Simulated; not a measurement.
# GaCCl (singlet): PBE, r2SCAN, B97M-V, PBE0, B3LYP, wB97X-V over vertical spin and charge gaps and displaced geometries, cc-pVDZ

Aim: run GaCCl (singlet) with these functionals over vertical spin and charge gaps and displaced geometries, and hold them against the top wave-function level at the same points.

Program: an electronic-structure code, Gaussian basis. Level of theory: cc-pVDZ, all electrons in the functionals. These are calculated values, not measurements.

To be run: PBE, r2SCAN, B97M-V, PBE0, B3LYP, wB97X-V, at charge 0, singlet; charge 0, triplet; charge 1, doublet; displaced geometry v1; displaced geometry v2 (not every functional at every point).

15 further runs of the same task are left out: 2 for a known fault of the program, 7 that didn't finish, 6 set aside as unsound or not needed.

## Step 1: What is computed

The geometry is a PBE0/def2-TZVP stationary point (not a proven minimum). No spin-orbit coupling is included. The filled d shell of Ga may be among the frozen orbitals whatever the setting's name suggests; the logs give the count.

3 atoms, charge 0, spin multiplicity 1.

Atoms are counted from 1 here; the program's logs count them from 0.

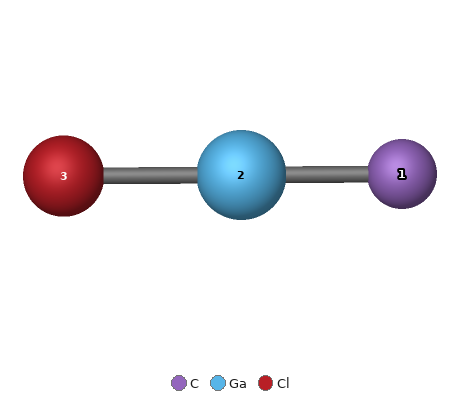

The structure; carbon purple, gallium blue, chlorine red; atoms are numbered from 1 in the order of the file.

No dispersion term is added; B97M-V, wB97X-V hold VV10 nonlocal correlation. B3LYP takes the VWN-RPA correlation.

The geometry shown and the zero of energy belong to the point charge 0, singlet. The yardstick, UCCSD(T), and other wave-function levels (R restricted, U unrestricted, valence and pair active spaces) come from earlier runs.

## Step 2: PBE, charge 0, singlet

in.yaml

```yaml
crystal:
  periodic: [false, false, false]
  atoms:
    - {symbol: C, position_ang: [0.000000, 0.000000, -1.986233]}
    - {symbol: Ga, position_ang: [0.000000, 0.000000, -0.068233]}
    - {symbol: Cl, position_ang: [0.000000, 0.000000, 2.054467]}
basis:
  gaussian: {orbitals: cc-pVDZ}
magnetization: {spin_polarized: true, initial_magnetization: 0}
hamiltonian: {xc: {name: PBE}}
output: {orbitals: {seedname: orbitals}}
```

On the command line:

```
$ dft run in.yaml --threads 1 --pin off --events-out ev --progress --plain --max-ram 2393MiB
```

Log (excerpt; [...] marks lines left out):

```text
Functional definition: PBE
  name "PBE"
  cite "Perdew, Burke & Ernzerhof, Phys. Rev. Lett. 77, 3865 (1996) doi:10.1103/PhysRevLett.77.3865"
  parent pbe
[...]
653 factors; integrals over basis functions are off by at most 5.0e-4 eV
[...]
mean field -65918.47674337 eV, -2422.4593391704 hartree, gradient 1.9e-5 eV, S^2 1.003272; 10 other end points of the search recorded, 0 dependent functions left out
reference -65918.47677547 eV, -2422.4593403502 hartree; 27, 27 occupied and 32, 32 virtual orbitals, 653 factors
Total energy: -65918.47677547 eV, -2422.4593403502 hartree
```

Run time: 9 s. Hardware: 1 thread of Intel Xeon Platinum 8488C, shared host.

From the report: ⟨S²⟩ of the determinant 1.003 (pure singlet: 0.00). The determinant is far from a pure spin state, so its energy mixes those of several spin states (harmless only where they are near-degenerate, as at dissociation).

## Step 3: PBE, charge 0, triplet

Changes to in.yaml since step 2:

```diff
@@ -8,3 +8,3 @@
   gaussian: {orbitals: cc-pVDZ}
-magnetization: {spin_polarized: true, initial_magnetization: 0}
+magnetization: {spin_polarized: true, initial_magnetization: 2}
 hamiltonian: {xc: {name: PBE}}
```

Launched as before.

Log (excerpt; [...] marks lines left out):

```text
Functional definition: PBE
  name "PBE"
  cite "Perdew, Burke & Ernzerhof, Phys. Rev. Lett. 77, 3865 (1996) doi:10.1103/PhysRevLett.77.3865"
  parent pbe
[...]
653 factors; integrals over basis functions are off by at most 5.0e-4 eV
[...]
mean field -65918.79478530 eV, -2422.4710269958 hartree, gradient 2.6e-5 eV, S^2 2.004662; 0 other end points of the search recorded, 0 dependent functions left out
reference -65918.79481837 eV, -2422.4710282111 hartree; 28, 26 occupied and 31, 33 virtual orbitals, 653 factors
Total energy: -65918.79481837 eV, -2422.4710282111 hartree
```

Run time: 1.8 s. Hardware: 1 thread of Intel Xeon Platinum 8488C, shared host.

From the report: ⟨S²⟩ of the determinant 2.005 (pure triplet: 2.00).

From charge 0, singlet: -7.3 kcal/mol.

## Step 4: PBE, charge 1, doublet

Changes to in.yaml since step 3:

```diff
@@ -8,3 +8,4 @@
   gaussian: {orbitals: cc-pVDZ}
-magnetization: {spin_polarized: true, initial_magnetization: 2}
+total_charge: 1
+magnetization: {spin_polarized: true, initial_magnetization: 1}
 hamiltonian: {xc: {name: PBE}}
```

Same command.

Log (excerpt; [...] marks lines left out):

```text
Functional definition: PBE
  name "PBE"
  cite "Perdew, Burke & Ernzerhof, Phys. Rev. Lett. 77, 3865 (1996) doi:10.1103/PhysRevLett.77.3865"
  parent pbe
[...]
651 factors; integrals over basis functions are off by at most 5.0e-4 eV
[...]
mean field -65909.45879191 eV, -2422.1279355670 hartree, gradient 1.5e-5 eV, S^2 1.115552; 12 other end points of the search recorded, 0 dependent functions left out
reference -65909.45882478 eV, -2422.1279367749 hartree; 27, 26 occupied and 32, 33 virtual orbitals, 651 factors
Total energy: -65909.45882478 eV, -2422.1279367749 hartree
```

Run time: 8 s. Hardware: 1 thread of Intel Xeon Platinum 8488C, shared host.

From the report: ⟨S²⟩ of the determinant 1.116 (pure doublet: 0.75).

From charge 0, singlet: +208.0 kcal/mol.

## Step 5: PBE, displaced geometry v1

in.yaml

```yaml
crystal:
  periodic: [false, false, false]
  atoms:
    - {symbol: C, position_ang: [-0.015433, -0.009008, -1.964594]}
    - {symbol: Ga, position_ang: [-0.016266, -0.025151, -0.057747]}
    - {symbol: Cl, position_ang: [0.031698, 0.034159, 2.022340]}
basis:
  gaussian: {orbitals: cc-pVDZ}
magnetization: {spin_polarized: true, initial_magnetization: 0}
hamiltonian: {xc: {name: PBE}}
output: {orbitals: {seedname: orbitals}}
```

Launched as before.

Log (excerpt; [...] marks lines left out):

```text
Functional definition: PBE
  name "PBE"
  cite "Perdew, Burke & Ernzerhof, Phys. Rev. Lett. 77, 3865 (1996) doi:10.1103/PhysRevLett.77.3865"
  parent pbe
[...]
653 factors; integrals over basis functions are off by at most 5.1e-4 eV
[...]
mean field -65918.41943287 eV, -2422.4572330483 hartree, gradient 4.4e-6 eV, S^2 1.003268; 14 other end points of the search recorded, 0 dependent functions left out
reference -65918.41946514 eV, -2422.4572342343 hartree; 27, 27 occupied and 32, 32 virtual orbitals, 653 factors
Total energy: -65918.41946514 eV, -2422.4572342343 hartree
```

Wall time 31 s (1 thread of Intel Xeon Platinum 8488C, shared host).

From the report: ⟨S²⟩ of the determinant 1.003 (pure singlet: 0.00). The determinant is far from a pure spin state, so its energy mixes those of several spin states (harmless only where they are near-degenerate, as at dissociation).

From charge 0, singlet: +1.3 kcal/mol.

## Step 6: PBE, displaced geometry v2

in.yaml

```yaml
crystal:
  periodic: [false, false, false]
  atoms:
    - {symbol: C, position_ang: [0.084376, 0.005225, -1.991236]}
    - {symbol: Ga, position_ang: [-0.080498, 0.013599, -0.061642]}
    - {symbol: Cl, position_ang: [-0.003878, -0.018825, 2.052878]}
basis:
  gaussian: {orbitals: cc-pVDZ}
magnetization: {spin_polarized: true, initial_magnetization: 0}
hamiltonian: {xc: {name: PBE}}
output: {orbitals: {seedname: orbitals}}
```

Same command.

Log (excerpt; [...] marks lines left out):

```text
Functional definition: PBE
  name "PBE"
  cite "Perdew, Burke & Ernzerhof, Phys. Rev. Lett. 77, 3865 (1996) doi:10.1103/PhysRevLett.77.3865"
  parent pbe
[...]
653 factors; integrals over basis functions are off by at most 4.9e-4 eV
[...]
mean field -65918.47350982 eV, -2422.4592203396 hartree, gradient 7.0e-6 eV, S^2 1.003332; 12 other end points of the search recorded, 0 dependent functions left out
reference -65918.47354165 eV, -2422.4592215095 hartree; 27, 27 occupied and 32, 32 virtual orbitals, 653 factors
Total energy: -65918.47354165 eV, -2422.4592215095 hartree
```

It took 16 s on 1 thread of Intel Xeon Platinum 8488C, shared host.

From the report: ⟨S²⟩ of the determinant 1.003 (pure singlet: 0.00). The determinant is far from a pure spin state, so its energy mixes those of several spin states (harmless only where they are near-degenerate, as at dissociation).

From charge 0, singlet: +0.1 kcal/mol.

## Step 7: r2SCAN, charge 0, singlet

in.yaml

```yaml
crystal:
  periodic: [false, false, false]
  atoms:
    - {symbol: C, position_ang: [0.000000, 0.000000, -1.986233]}
    - {symbol: Ga, position_ang: [0.000000, 0.000000, -0.068233]}
    - {symbol: Cl, position_ang: [0.000000, 0.000000, 2.054467]}
basis:
  gaussian: {orbitals: cc-pVDZ}
magnetization: {spin_polarized: true, initial_magnetization: 0}
hamiltonian: {xc: {name: r2SCAN}}
```

The command is unchanged.

Log (excerpt; [...] marks lines left out):

```text
Functional definition: r2SCAN
  name "r2SCAN"
  cite "Furness, Kaplan, Ning, Perdew & Sun, J. Phys. Chem. Lett. 11, 8208 (2020) doi:10.1021/acs.jpclett.0c02405"
  cite "Furness, Kaplan, Ning, Perdew & Sun, J. Phys. Chem. Lett. 11, 9248 (2020) doi:10.1021/acs.jpclett.0c03077"
  parent r2scan
[...]
653 factors; integrals over basis functions are off by at most 5.0e-4 eV
[...]
mean field -65931.13564550 eV, -2422.9245452433 hartree, gradient 4.2e-5 eV, S^2 1.006680; 4 other end points of the search recorded, 0 dependent functions left out
reference -65931.13565710 eV, -2422.9245456698 hartree; 27, 27 occupied and 32, 32 virtual orbitals, 653 factors
Total energy: -65931.13565710 eV, -2422.9245456698 hartree
```

It took 12 s on 1 thread of Intel Xeon Platinum 8488C, shared host.

From the report: ⟨S²⟩ of the determinant 1.007 (pure singlet: 0.00). The determinant is far from a pure spin state, so its energy mixes those of several spin states (harmless only where they are near-degenerate, as at dissociation).

## Step 8: r2SCAN, charge 0, triplet

Changes to in.yaml since step 7:

```diff
@@ -8,3 +8,4 @@
   gaussian: {orbitals: cc-pVDZ}
-magnetization: {spin_polarized: true, initial_magnetization: 0}
+magnetization: {spin_polarized: true, initial_magnetization: 2}
 hamiltonian: {xc: {name: r2SCAN}}
+output: {forces: true}
```

Launched as before.

Log:

```text
Functional definition: r2SCAN
  name "r2SCAN"
  cite "Furness, Kaplan, Ning, Perdew & Sun, J. Phys. Chem. Lett. 11, 8208 (2020) doi:10.1021/acs.jpclett.0c02405"
  cite "Furness, Kaplan, Ning, Perdew & Sun, J. Phys. Chem. Lett. 11, 9248 (2020) doi:10.1021/acs.jpclett.0c03077"
  parent r2scan
  parameter k0 = 0.174
  parameter k1 = 0.065
  parameter a1 = 4.9479
  exchange = r2scan_x(k0 = k0, k1 = k1, a1 = a1)
  correlation = r2scan_c
653 factors; integrals over basis functions are off by at most 5.0e-4 eV
mean field evaluation 1: about -65927.3494 eV, gradient 2.4e1 eV
mean field evaluation 2: about -65895.6862 eV, gradient 5.7e1 eV
mean field evaluation 4: about -65931.1681 eV, gradient 6.2e0 eV
mean field evaluation 8: about -65931.4099 eV, gradient 6.2e-2 eV
mean field evaluation 16: about -65931.4099 eV, gradient 1.2e-4 eV
mean field -65931.40990540 eV, -2422.9346241087 hartree, gradient 1.4e-5 eV, S^2 2.006925; 0 other end points of the search recorded, 0 dependent functions left out
the calculation of the forces begins
reference -65931.40991722 eV, -2422.9346245429 hartree; 28, 26 occupied and 31, 33 virtual orbitals, 653 factors
Total energy: -65931.40991722 eV, -2422.9346245429 hartree
Atom 0 at     0.000000     0.000000    -1.986233 Å, force     0.000000    -0.000000    -0.326854 eV/Å
Atom 1 at     0.000000     0.000000    -0.068233 Å, force    -0.000000     0.000000    -0.257152 eV/Å
Atom 2 at     0.000000     0.000000     2.054467 Å, force     0.000000    -0.000000     0.584006 eV/Å
Dipole moment:     0.000000    -0.000000     0.307238 e Å
```

Run time: 4.3 s. Hardware: 1 thread of Intel Xeon Platinum 8488C, shared host.

From the report: ⟨S²⟩ of the determinant 2.007 (pure triplet: 2.00).

From charge 0, singlet: -6.3 kcal/mol.

## Step 9: r2SCAN, charge 1, doublet

Changes to in.yaml since step 8:

```diff
@@ -8,4 +8,4 @@
   gaussian: {orbitals: cc-pVDZ}
-magnetization: {spin_polarized: true, initial_magnetization: 2}
+total_charge: 1
+magnetization: {spin_polarized: true, initial_magnetization: 1}
 hamiltonian: {xc: {name: r2SCAN}}
-output: {forces: true}
```

Same command.

Log (excerpt; [...] marks lines left out):

```text
Functional definition: r2SCAN
  name "r2SCAN"
  cite "Furness, Kaplan, Ning, Perdew & Sun, J. Phys. Chem. Lett. 11, 8208 (2020) doi:10.1021/acs.jpclett.0c02405"
  cite "Furness, Kaplan, Ning, Perdew & Sun, J. Phys. Chem. Lett. 11, 9248 (2020) doi:10.1021/acs.jpclett.0c03077"
  parent r2scan
[...]
651 factors; integrals over basis functions are off by at most 5.0e-4 eV
[...]
mean field -65922.08290832 eV, -2422.5918632880 hartree, gradient 1.2e-5 eV, S^2 1.324281; 9 other end points of the search recorded, 0 dependent functions left out
reference -65922.08291975 eV, -2422.5918637081 hartree; 27, 26 occupied and 32, 33 virtual orbitals, 651 factors
Total energy: -65922.08291975 eV, -2422.5918637081 hartree
```

Run time: 18 s. Hardware: 1 thread of Intel Xeon Platinum 8488C, shared host.

From the report: ⟨S²⟩ of the determinant 1.324 (pure doublet: 0.75). The determinant is far from a pure spin state, so its energy mixes those of several spin states (harmless only where they are near-degenerate, as at dissociation).

From charge 0, singlet: +208.8 kcal/mol.

## Step 10: r2SCAN, displaced geometry v1

in.yaml

```yaml
crystal:
  periodic: [false, false, false]
  atoms:
    - {symbol: C, position_ang: [-0.015433, -0.009008, -1.964594]}
    - {symbol: Ga, position_ang: [-0.016266, -0.025151, -0.057747]}
    - {symbol: Cl, position_ang: [0.031698, 0.034159, 2.022340]}
basis:
  gaussian: {orbitals: cc-pVDZ}
magnetization: {spin_polarized: true, initial_magnetization: 0}
hamiltonian: {xc: {name: r2SCAN}}
```

The command is unchanged.

Log (excerpt; [...] marks lines left out):

```text
Functional definition: r2SCAN
  name "r2SCAN"
  cite "Furness, Kaplan, Ning, Perdew & Sun, J. Phys. Chem. Lett. 11, 8208 (2020) doi:10.1021/acs.jpclett.0c02405"
  cite "Furness, Kaplan, Ning, Perdew & Sun, J. Phys. Chem. Lett. 11, 9248 (2020) doi:10.1021/acs.jpclett.0c03077"
  parent r2scan
[...]
653 factors; integrals over basis functions are off by at most 5.1e-4 eV
[...]
mean field -65931.09612489 eV, -2422.9230928877 hartree, gradient 9.6e-6 eV, S^2 1.006687; 6 other end points of the search recorded, 0 dependent functions left out
reference -65931.09613656 eV, -2422.9230933163 hartree; 27, 27 occupied and 32, 32 virtual orbitals, 653 factors
Total energy: -65931.09613656 eV, -2422.9230933163 hartree
```

Wall time 28 s (1 thread of Intel Xeon Platinum 8488C, shared host).

From the report: ⟨S²⟩ of the determinant 1.007 (pure singlet: 0.00). The determinant is far from a pure spin state, so its energy mixes those of several spin states (harmless only where they are near-degenerate, as at dissociation).

From charge 0, singlet: +0.9 kcal/mol.

## Step 11: r2SCAN, displaced geometry v2

in.yaml

```yaml
crystal:
  periodic: [false, false, false]
  atoms:
    - {symbol: C, position_ang: [0.084376, 0.005225, -1.991236]}
    - {symbol: Ga, position_ang: [-0.080498, 0.013599, -0.061642]}
    - {symbol: Cl, position_ang: [-0.003878, -0.018825, 2.052878]}
basis:
  gaussian: {orbitals: cc-pVDZ}
magnetization: {spin_polarized: true, initial_magnetization: 0}
hamiltonian: {xc: {name: r2SCAN}}
output: {forces: true}
```

Launched as before.

Log:

```text
Functional definition: r2SCAN
  name "r2SCAN"
  cite "Furness, Kaplan, Ning, Perdew & Sun, J. Phys. Chem. Lett. 11, 8208 (2020) doi:10.1021/acs.jpclett.0c02405"
  cite "Furness, Kaplan, Ning, Perdew & Sun, J. Phys. Chem. Lett. 11, 9248 (2020) doi:10.1021/acs.jpclett.0c03077"
  parent r2scan
  parameter k0 = 0.174
  parameter k1 = 0.065
  parameter a1 = 4.9479
  exchange = r2scan_x(k0 = k0, k1 = k1, a1 = a1)
  correlation = r2scan_c
653 factors; integrals over basis functions are off by at most 4.9e-4 eV
mean field evaluation 1: about -65925.6837 eV, gradient 2.4e1 eV
mean field evaluation 2: about -65889.4278 eV, gradient 5.8e1 eV
mean field evaluation 4: about -65929.0932 eV, gradient 1.1e1 eV
mean field evaluation 8: about -65930.9640 eV, gradient 4.2e0 eV
mean field evaluation 16: about -65931.1288 eV, gradient 1.5e-4 eV
mean field evaluation 32: about -65931.1288 eV, gradient 1.2e-9 eV
mean field evaluation 64: about -65929.6770 eV, gradient 3.8e0 eV
mean field -65931.12885205 eV, -2422.9242955886 hartree, gradient 6.5e-10 eV, S^2 1.006842; 5 other end points of the search recorded, 0 dependent functions left out
the calculation of the forces begins
reference -65931.12886362 eV, -2422.9242960139 hartree; 27, 27 occupied and 32, 32 virtual orbitals, 653 factors
Total energy: -65931.12886362 eV, -2422.9242960139 hartree
Atom 0 at     0.084376     0.005225    -1.991236 Å, force    -0.037749     0.005117     0.104137 eV/Å
Atom 1 at    -0.080498     0.013599    -0.061642 Å, force     0.040575     0.000572    -0.752726 eV/Å
Atom 2 at    -0.003878    -0.018825     2.052878 Å, force    -0.002826    -0.005689     0.648590 eV/Å
Dipole moment:    -0.060567     0.006955     0.299484 e Å
```

Run time: 39 s. Hardware: 1 thread of Intel Xeon Platinum 8488C, shared host.

From the report: ⟨S²⟩ of the determinant 1.007 (pure singlet: 0.00). The determinant is far from a pure spin state, so its energy mixes those of several spin states (harmless only where they are near-degenerate, as at dissociation).

From charge 0, singlet: +0.2 kcal/mol.

(Part 1 of 3 ends here.)
